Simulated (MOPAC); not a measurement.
# C3H5N (propanenitrile) at MNDOD

Aim: the adiabatic ionisation energy of C3H5N (propanenitrile) at MNDOD, from 2 runs. 

The results are computed with MOPAC 23.2.5.

4 further runs of the same task are left out: 4 set aside as unsound or not needed.

**Experimental background.**

From NIST CCCBDB, for the gas: dipole moment 4.02 D.

From CRC Handbook of Chemistry and Physics, for the gas at 298.15 K: heat of formation 12.4 kcal/mol.

How close the calculation comes is told below.

### 1 The system as given

The species is C3H5N (9 atoms), meant as a singlet with charge 0. SMILES: `CCC#N`. All atoms were displaced at random from a relaxed shape. The run starts from this shape.

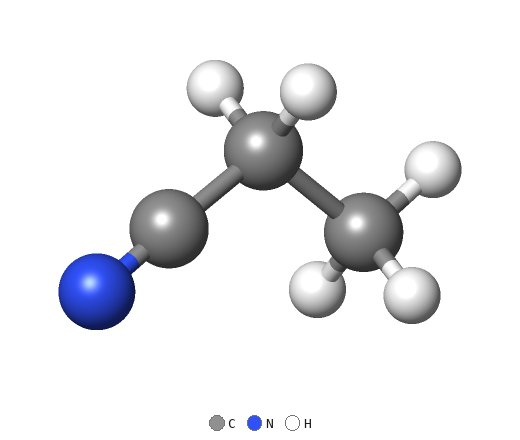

The structure, seen from a chosen angle (carbon grey, nitrogen blue, hydrogen white).

### 2 A structure relaxation at MNDOD

File calc.mop:

```
DISP GNORM=0.02 MULLIK BONDS CYCLES=300 MNDOD AUX(PRECISION=9) THREADS=1
job C3H5N

C     -0.416756     0.826567    -0.450377
C     -0.115639    -0.330064     0.537209
C      0.975863    -1.149760     0.077750
N      1.815862    -1.771597    -0.313194
H     -0.663308     0.422187    -1.407446
H     -1.224535     1.420644    -0.049108
H      0.469684     1.464058    -0.562038
H     -0.997597    -0.964259     0.643675
H      0.144214     0.058898     1.520716
```

The run is started by

```console
$ mopac calc.mop
```

calc.out:

```text
MOPAC v23.2.5
MNDOD CALCULATION RESULTS
[...]
 *  GNORM      - EXIT WHEN GRADIENT NORM DROPS BELOW 0.020
[...]
           Empirical Formula: C3 H5 N  =     9 atoms
      MOLECULAR POINT GROUP   :   Cs
[...]
 CYCLE:     1 TIME:   0.000 TIME LEFT:  2.00D  GRAD.:   233.814 HEAT:  20.13710
[...]
 CYCLE:    38 TIME:   0.000 TIME LEFT:  2.00D  GRAD.:     0.044 HEAT:  13.76825
[...]
     SCF FIELD WAS ACHIEVED
[...]
                              SUM =         13.76825 KCAL/MOL = FINAL HEAT OF FORMATION
          TOTAL ENERGY            =       -661.43001 EV
          ELECTRONIC ENERGY       =      -1946.22795 EV
          CORE-CORE REPULSION     =       1284.79794 EV
          COSMO AREA              =        101.68 SQUARE ANGSTROMS
          COSMO VOLUME            =         84.23 CUBIC ANGSTROMS
          GRADIENT NORM           =          0.04364          =       0.01455 PER ATOM
          IONIZATION POTENTIAL    =         12.590686 EV
          HOMO LUMO ENERGIES (EV) =        -12.591  1.613
          NO. OF FILLED LEVELS    =         11
          MOLECULAR WEIGHT        =         55.0792         POINT GROUP:  Cs
[...]
                             CARTESIAN COORDINATES
   1    C       -0.434509889     0.844479824    -0.434411538
   2    C       -0.109665158    -0.316383216     0.513756315
   3    C        0.988670933    -1.158425950     0.059656370
   4    N        1.862567559    -1.839871333    -0.289718927
   5    H       -0.726916117     0.480259262    -1.439489082
   6    H       -1.280077441     1.436946802    -0.029709010
   7    H        0.430544988     1.526918713    -0.554351791
   8    H       -1.016164996    -0.953846920     0.646741113
   9    H        0.143411599     0.086618954     1.523403216
           Empirical Formula: C3 H5 N  =     9 atoms
      MOLECULAR POINT GROUP   :   Cs
[...]
              NET ATOMIC CHARGES AND DIPOLE CONTRIBUTIONS
  ATOM NO.   TYPE          CHARGE      No. of ELECS.   s-Pop       p-Pop
    1          C           0.025340        3.9747     1.22076     2.75390
    2          C           0.086898        3.9131     1.18515     2.72795
    3          C          -0.105508        4.1055     1.27800     2.82750
    4          N          -0.081799        5.0818     1.82100     3.26079
    5          H           0.006570        0.9934     0.99343
    6          H           0.003675        0.9963     0.99633
    7          H           0.006560        0.9934     0.99344
    8          H           0.029120        0.9709     0.97088
    9          H           0.029144        0.9709     0.97086
 DIPOLE           X         Y         Z       TOTAL
 POINT-CHG.    -1.485     1.248     0.485     2.000
 HYBRID        -0.542     0.381     0.266     0.714
 SUM           -2.028     1.629     0.751     2.707
[...]
 * JOB ENDED NORMALLY *
[...]
```

Wall time 0.12 s (1 thread of Arm Neoverse V2, shared host).

The path in brief:

```
step  energy from the first frame kept (eV)  largest force (eV/Å)
   0                                 0.0000                7.3740
   2                                -0.2283                1.1784
   4                                -0.2522                0.8427
   6                                -0.2621                0.6138
   8                                -0.2686                0.2709
  10                                -0.2714                0.0974
  12                                -0.2746                0.0823
  14                                -0.2757                0.0489
  16                                -0.2762                0.0341
  18                                -0.2762                0.0034
  20                                -0.2762                0.0014
  22                                -0.2762                0.0014
  24                                -0.2762                0.0017
  26                                -0.2762                0.0027
  28                                -0.2762                0.0022
  30                                -0.2762                0.0019
  32                                -0.2762                0.0013
  34                                -0.2762                0.0015
  36                                -0.2760                0.0209
  37                                -0.2762                0.0012
```

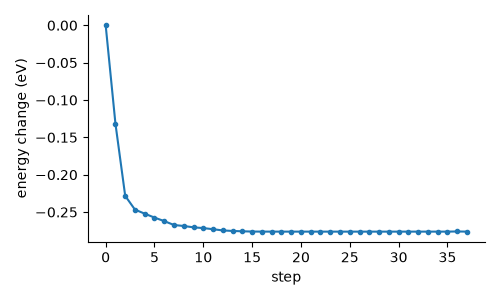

Energy along the run.

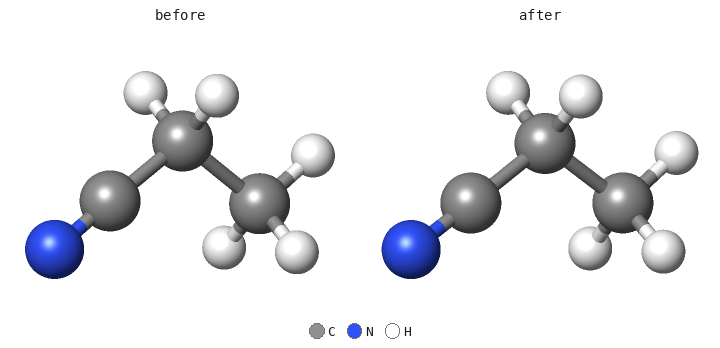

Before and after, at one scale.

After the run. Bond lengths: C1–C2 1.534 Å, C2–C3 1.457 Å, C3–N4 1.162 Å, C1–H5 1.108 Å, C1–H6 1.109 Å, C1–H7 1.108 Å, C2–H8 1.116 Å, C2–H9 1.116 Å. Some angles: C1–C2–C3 113.9°, C2–C3–N4 179.2°, C1–C2–H8 109.5°, C1–C2–H9 109.5°, C3–C2–H8 108.6°, C3–C2–H9 108.6°, C2–C1–H5 111.6°, C2–C1–H6 109.9°, C2–C1–H7 111.6°, H8–C2–H9 106.4°.

### 3 The doublet cation: a structure relaxation at MNDOD

File c3h5n.mop:

```
MNDOD GNORM=0.05 CYCLES=300 CHARGE=1 DISP UHF AUX(PRECISION=9) THREADS=1
job C3H5N

C -0.434510 1 0.844480 1 -0.434412 1
C -0.109665 1 -0.316383 1 0.513756 1
C 0.988671 1 -1.158426 1 0.059656 1
N 1.862568 1 -1.839871 1 -0.289719 1
H -0.726916 1 0.480259 1 -1.439489 1
H -1.280077 1 1.436947 1 -0.029709 1
H 0.430545 1 1.526919 1 -0.554352 1
H -1.016165 1 -0.953847 1 0.646741 1
H 0.143412 1 0.086619 1 1.523403 1
```

The run is started by

```console
$ mopac c3h5n.mop
```

c3h5n.out, shortened:

```text
MOPAC v23.2.5
MNDOD CALCULATION RESULTS
[...]
 *  GNORM      - EXIT WHEN GRADIENT NORM DROPS BELOW 0.050
[...]
           Empirical Formula: C3 H5 N  =     9 atoms
      MOLECULAR POINT GROUP   :   Cs
[...]
 CYCLE:     1 TIME:   0.008 TIME LEFT:  2.00D  GRAD.:   275.117 HEAT:  297.9551
[...]
 CYCLE:    39 TIME:   0.000 TIME LEFT:  2.00D  GRAD.:     0.050 HEAT:  290.3409
[...]
     SCF FIELD WAS ACHIEVED
[...]
                              SUM =        290.34086 KCAL/MOL = FINAL HEAT OF FORMATION
          TOTAL ENERGY            =       -649.43692 EV
          ELECTRONIC ENERGY       =      -1922.76483 EV
          CORE-CORE REPULSION     =       1273.32790 EV
          COSMO AREA              =        102.77 SQUARE ANGSTROMS
          COSMO VOLUME            =         85.00 CUBIC ANGSTROMS
          GRADIENT NORM           =          0.04956          =       0.01652 PER ATOM
          IONIZATION POTENTIAL    =         18.430594 EV
          ALPHA SOMO LUMO (EV)    =        -18.434 -6.849
          BETA  SOMO LUMO (EV)    =        -18.431-11.299
          NO. OF ALPHA ELECTRONS  =         11
          NO. OF BETA  ELECTRONS  =         10
          MOLECULAR WEIGHT        =         55.0792         POINT GROUP:  Cs
[...]
                             CARTESIAN COORDINATES
[...]
              NET ATOMIC CHARGES AND DIPOLE CONTRIBUTIONS
  ATOM NO.   TYPE          CHARGE      No. of ELECS.   s-Pop       p-Pop
    1          C           0.008574        3.9914     1.22529     2.76614
    2          C          -0.010285        4.0103     1.21050     2.79978
    3          C           0.199961        3.8000     1.31340     2.48664
    4          N           0.250082        4.7499     1.86194     2.88798
    5          H           0.055366        0.9446     0.94463
    6          H           0.063754        0.9362     0.93625
    7          H           0.054632        0.9454     0.94537
    8          H           0.185204        0.8148     0.81480
    9          H           0.192712        0.8073     0.80729
 DIPOLE           X         Y         Z       TOTAL
 POINT-CHG.    -0.621    -0.446     1.422     1.615
 HYBRID        -0.361     0.145     0.317     0.502
 SUM           -0.982    -0.301     1.739     2.020
[...]
                    (S**2)  =    0.776238
[...]
 * JOB ENDED NORMALLY *
[...]
```

Wall time 0.12 s (1 thread of Arm Neoverse V2, shared host).

Step by step:

```
step  energy from the first frame kept (eV)  largest force (eV/Å)
   0                                 0.0000                8.7802
   2                                -0.2365                2.3619
   4                                -0.3199                0.5203
   6                                -0.3261                0.2482
   8                                -0.3283                0.0869
  10                                -0.3290                0.0397
  12                                -0.3296                0.0605
  14                                -0.3300                0.0402
  16                                -0.3301                0.0092
  18                                -0.3301                0.0146
  20                                -0.3301                0.0082
  22                                -0.3302                0.0022
  24                                -0.3302                0.0067
  26                                -0.3302                0.0014
  28                                -0.3302                0.0219
  30                                -0.3302                0.0022
  32                                -0.3302                0.0016
  34                                -0.3302                0.0015
  36                                -0.3302                0.0046
  38                                -0.3302                0.0011
```

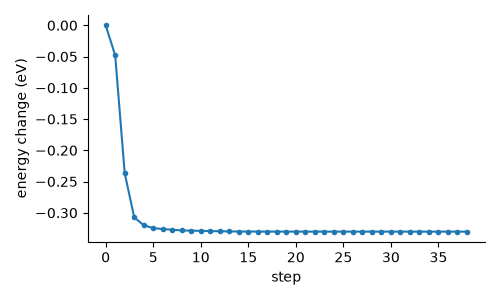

Energy along the run.

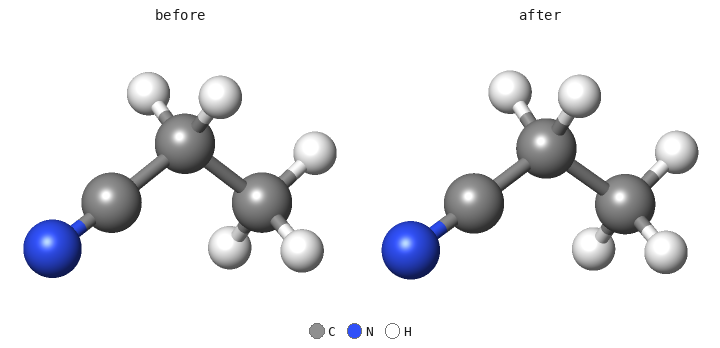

Before and after, at one scale.

After the run. Bond lengths: C1–C2 1.532 Å, C2–C3 1.415 Å, C3–N4 1.226 Å, C1–H5 1.110 Å, C1–H6 1.108 Å, C1–H7 1.110 Å, C2–H8 1.142 Å, C2–H9 1.146 Å. Some angles: C1–C2–C3 117.3°, C2–C3–N4 179.4°, C1–C2–H8 111.6°, C1–C2–H9 111.0°, C3–C2–H8 108.9°, C3–C2–H9 108.4°, C2–C1–H5 111.0°, C2–C1–H6 109.5°, C2–C1–H7 111.3°, H8–C2–H9 97.9°.

### 4 Results

At MNDOD:

```
                                                               quantity           value
                                  run 1, MNDOD: total energy at the end    -24.30710 Eh
                                            run 1, MNDOD: dipole moment          2.71 D
                                              run 1, MNDOD: HOMO energy       -12.59 eV
                                              run 1, MNDOD: LUMO energy         1.61 eV
                                            run 1, MNDOD: HOMO–LUMO gap        14.20 eV
                                        run 1, MNDOD: heat of formation   13.8 kcal/mol
                                doublet cation: total energy at the end    -23.86637 Eh
                             doublet cation: HOMO energy (over α and β)       -18.43 eV
                                      doublet cation: heat of formation  290.3 kcal/mol
                                                   doublet cation: ⟨S²⟩           0.776
adiabatic ionisation energy (to the doublet cation, no zero-point term)       11.993 eV
```

The adiabatic ionisation energy (to the doublet cation, no zero-point term) is 11.99 eV (1157 kJ/mol). The optimisation (run 1, MNDOD) took 37 steps and changed the energy by -0.276 eV. Mulliken charges (run 1, MNDOD) run from -0.13 on N4 to +0.06 on H9. Experiment gives 4.02 D for the dipole moment (NIST CCCBDB), so the computed value is 1.31 D (33 %) too low. The measured heat of formation at 298 K is 12.4 kcal/mol (CRC Handbook of Chemistry and Physics); the method is off by +1.4 kcal/mol. The optimisation (doublet cation) took 38 steps and changed the energy by -0.330 eV.
